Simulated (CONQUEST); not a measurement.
# Single-point calculation at one volume of an equation of state of RhH

RhH (Fm-3m, 4 atoms in the cell), computed with Kohn-Sham DFT of a periodic cell, PBE, PseudoDojo NC PBE, no spin polarisation (CONQUEST 1.3).

The structure derives from a Materials Project entry. It belongs to a series of runs on one base structure; here: volume scaled by 1.04.

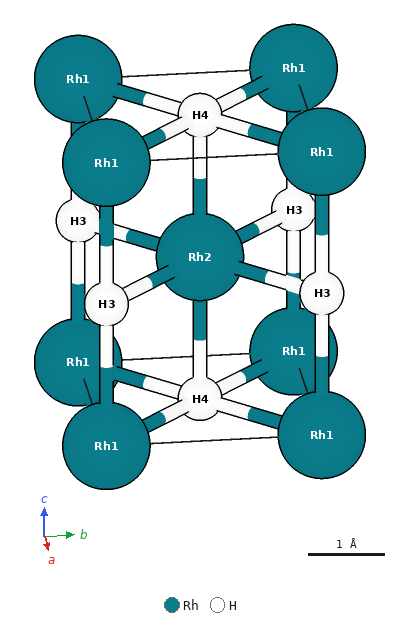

**Figure 1.** The structure as given in the input (ball-and-stick view of the cell of the calculation, seen at an oblique angle; atoms are numbered from 1 in the order of the input). Near neighbours in the crystal (not all of them lie inside the picture): Rh has 6 H at 2.04 Å; H has 6 Rh at 2.04 Å.

**Input**
```
IO.Title HRh
IO.Coordinates coords.dat
IO.FractionalAtomicCoords T
IO.Iprint 2
IO.Iprint_init 1
General.NumberOfSpecies 2
General.PseudopotentialType hamann
AtomMove.TypeOfRun static
AtomMove.FullStress T
Grid.PointsAlongX 32
Grid.PointsAlongY 32
Grid.PointsAlongZ 40
DM.SolutionMethod diagon
Diag.MPMesh T
Diag.GammaCentred T
Diag.MPMeshX 9
Diag.MPMeshY 9
Diag.MPMeshZ 7
Diag.kT 0.00183747
minE.SCTolerance 1e-6
SC.MaxIters 100
IO.AtomChargeOutput T
%block ChemicalSpeciesLabel
1 102.910 Rh
2 1.010 H
%endblock
```

Run on 1 thread of AMD EPYC (Zen 5), 16 GiB of memory available, shared host.

Launch command:
```bash
Conquest
```

**Log**
```
Simulation cell dimensions:     5.4491 a0 x     5.4491 a0 x     7.7062 a0

      Atomic coordinates (a0)
         Atom         X         Y         Z  Species
            1    0.0000    0.0000    0.0000        1
            2    2.7245    2.7245    3.8531        1
            3    0.0000    0.0000    3.8531        2
            4    2.7245    2.7245    0.0000        2

         Monkhorst-Pack mesh:   9 x   9 x   7 gamma-centred
        This calculation includes non-local pseudopotentials,
         with a maximum core radius of      7.75131872

    Job title: HRh
    Job to be run: static calculation

    Ground state search:
      Support functions represented with PAO basis
      1:1 PAO to SF mapping
      Non-spin-polarised electrons
      Solving for the K matrix using diagonalisation
      Using Fermi-Dirac smearing

    Integration grid size:     32 x   32 x   40

    Integration grid spacing:  0.170 a0 x 0.170 a0 x 0.193 a0

    Number of species:  2
    --------------------------------------------------------
    |   #  mass (au)  Charge (e)  SF Rad (a0)  NSF  Label  |
    --------------------------------------------------------
    |   1    102.910      17.000        8.091   19  Rh     |
    |   2      1.010       1.000        6.936    5  H      |
    --------------------------------------------------------
          SCF tolerance:                 0.00000100
          SCF iterations:               100

    The functional used will be GGA PBE96

           radial cut-off to be used is taken to be max PAO cut-off radius for this species:    7.751319

           greatest ang. mom. for making density from PAOs:  2

           radial cut-off to be used is taken to be max PAO cut-off radius for this species:    6.727264

           greatest ang. mom. for making density from PAOs:  1
    Minimum blocs/proc is      640. Maximum blocs/proc is      640
    set_atom_dens: In set_atomic_density, electrons :      36.000000000000
 matrix_size & matrix_size_padH =           48          48

    Screened ion int: energy:    -188.709007696993 Ha

    new_SC_potl: Starting.  Tolerance:  0.10000E-05

    PulayMixSC: Starting Pulay mixing, A_up =  0.500 A_dn =  0.500
    PulayMixSC: Spin non-polarised calculation.
          Harris-Foulkes Energy            :      -235.753646907331074 Ha
          GroundState Energy (E-(1/2)TS)   :      -235.754347121262668 Ha
          Free Energy (E-TS)               :      -235.755047335194291 Ha
          DFT Total Energy                 :      -235.661596061622731 Ha
          Total number of electrons        :        36.000000000000909
    PulayMixSC: Pulay iteration     1 residual:              0.39355E-02
          Harris-Foulkes Energy            :      -235.720042109599603 Ha
          GroundState Energy (E-(1/2)TS)   :      -235.720769127882932 Ha
          Free Energy (E-TS)               :      -235.721496146166260 Ha
          DFT Total Energy                 :      -235.713387910639398 Ha
          Total number of electrons        :        36.000008396494394
    PulayMixSC: Pulay iteration     2 residual:              0.11818E-02
          Harris-Foulkes Energy            :      -235.717408385696075 Ha
          GroundState Energy (E-(1/2)TS)   :      -235.718128915369164 Ha
          Free Energy (E-TS)               :      -235.718849445042252 Ha
          DFT Total Energy                 :      -235.717383674242257 Ha
          Total number of electrons        :        36.000013824022318
    PulayMixSC: Pulay iteration     3 residual:              0.23325E-03
          Harris-Foulkes Energy            :      -235.717389447537556 Ha
          GroundState Energy (E-(1/2)TS)   :      -235.718109322008161 Ha
          Free Energy (E-TS)               :      -235.718829196478794 Ha
          DFT Total Energy                 :      -235.717388994052897 Ha
          Total number of electrons        :        36.000022316060374
    PulayMixSC: Pulay iteration     4 residual:              0.19205E-04
          Harris-Foulkes Energy            :      -235.717389013432808 Ha
          GroundState Energy (E-(1/2)TS)   :      -235.718109008012277 Ha
          Free Energy (E-TS)               :      -235.718829002591775 Ha
          DFT Total Energy                 :      -235.717388990835445 Ha
          Total number of electrons        :        36.000023299139215
    PulayMixSC: Pulay iteration     5 residual:              0.31756E-05
          Harris-Foulkes Energy            :      -235.717388938498516 Ha
          GroundState Energy (E-(1/2)TS)   :      -235.718108916492014 Ha
          Free Energy (E-TS)               :      -235.718828894485483 Ha
          DFT Total Energy                 :      -235.717388937739258 Ha
          Total number of electrons        :        36.000023451501164
    PulayMixSC: Pulay iteration     6 residual:              0.63699E-06
    PulayMixSC: Reached SCF tolerance of  0.63699E-06 after      6 iterations
      | Number of electrons      =        36.000023
      |* band energy as 2Tr[K.H] =       -42.405872978504263 Ha
      |  screened ion-ion energy =      -188.709007696993353 Ha
      |  Ha correction           =         1.646101694388068 Ha
      |  XC correction           =        -6.248606262287453 Ha
      | GS Energy as E-(1/2)TS   =      -235.718108916492014 Ha
      | Free Energy as E-TS      =      -235.718828894485483 Ha
      |* Harris-Foulkes energy   =      -235.717388938498516 Ha
      |* DFT total energy        =      -235.717388937739258 Ha
      |  estimated accuracy      =        -0.000000000759258 Ha

    force: Forces on atoms (Ha/a0)
    force:  Atom   X              Y              Z
    force:     1  -0.0000000000   0.0000000000   0.0000000000
    force:     2  -0.0000000000   0.0000000000   0.0000000000
    force:     3  -0.0000000000   0.0000000000   0.0000000000
    force:     4   0.0000000000  -0.0000000000   0.0000000000

    force: Maximum force :        0.00000000(Ha/a0) on atom         2 in z direction
    force: Force Residual:        0.00000000 Ha/a0
    force: Total stress:          4.46101635     0.00000000     0.00000000 GPa
                             0.00000000     4.46101635     0.00000000
                             0.00000000     0.00000000     3.70829074
    force: Average pressure:     -4.21010781 GPa

    force: Finished force
    get_E_and_F: Change in energy during last step of electronic optimisation:  0.74934E-07

    BIBLIOGRAPHY: Please consider citing the following references in the conquest.bib file

    CONQUEST:         Bowler2002pt, Miyazaki2004, Nakata2020
    Basis:            Bowler2019
    DM:               Bowler:2006xr
    Pseudopotentials: Hamann2013, Bowler2019
    XC functional:    Perdew1996
```

**File coords.dat**
```
    5.4490773958     0.0000000000     0.0000000000
    0.0000000000     5.4490773958     0.0000000000
    0.0000000000     0.0000000000     7.7061591553
4
  0.0000000000   0.0000000000   0.0000000000 1 T T T
  0.5000000000   0.5000000000   0.5000000000 1 T T T
  0.0000000000   0.0000000000   0.5000000000 2 T T T
  0.5000000000   0.5000000000   0.0000000000 2 T T T
```

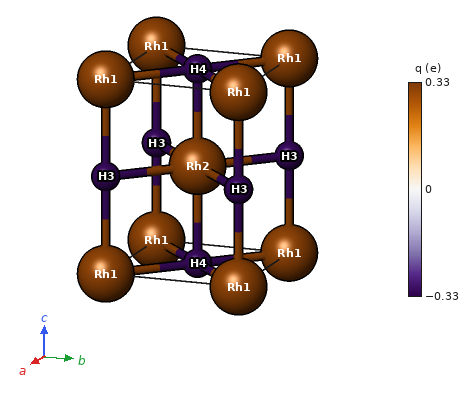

**Figure 2.** Mulliken charges, as the colour of each atom (ball-and-stick view of the cell of the calculation, seen slightly off an axis; atoms are numbered from 1 in the order of the input). By element: Rh +0.31 and H −0.31 e.

**Summary**

| quantity | value |
| --- | --- |
| outcome | converged |
| space group (tolerance 0.01 Å) | Fm-3m (225) |
| electrons treated | 36 |
| free energy | −6414.2361 eV |
| Fermi energy | −6.031 eV |
| gap on the k-point mesh | none (metallic) |
| pressure | −4.21 GPa |
| largest force (length of the vector) | under 0.001 eV/Å |
| wall time | 80 s |
| peak memory | 0.72 GiB |
